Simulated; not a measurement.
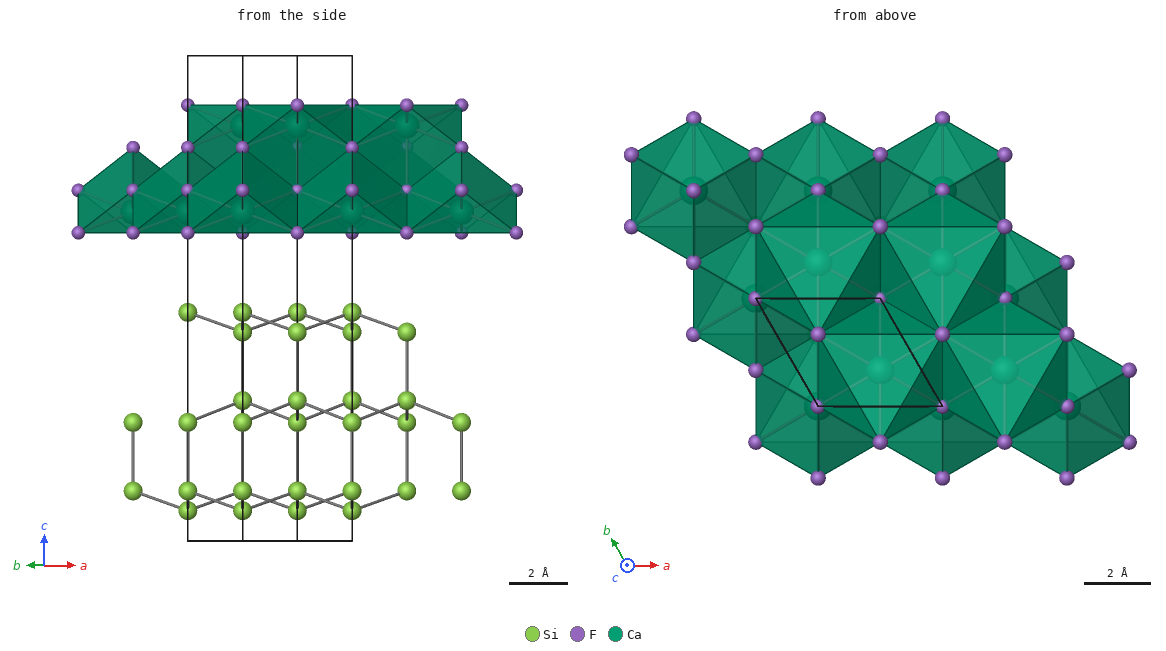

A polyhedral picture of a periodic stack of two materials, seen from the side and from above; the box is the simulation cell in a reduced setting, and 2×2 cells are drawn in the plane (a layer on the cell's face shows at both ends).

Question: Which materials form the stack, and in what orientation?

Answer: Si (1 1 1) (Fd-3m, 6 atoms) and CaF2 (1 1 1) (Fm-3m, 6 atoms).

Question: Give the in-plane cell and the period of the stack.

Answer: The in-plane vectors are 3.82 and 3.82 Å long, those of Si, to which CaF2 is strained; the stack repeats after 16.9 Å.

The atoms and the stacking vector were relaxed with DFT LDA, scalar-relativistic, plane waves, PAW, the in-plane cell held. The two parents, named as they started, are listed structures, not always the stable forms, and thin layers can change their stacking on relaxation.

Time and hardware: the LDA cell relaxation behind this (12 atoms in its input) took 2.9 min of wall time on 4 threads of Intel Xeon at 2.5 GHz (Skylake/Cascade Lake), with a peak memory of 0.74 GiB. The host was shared with other jobs. The program was a development build.
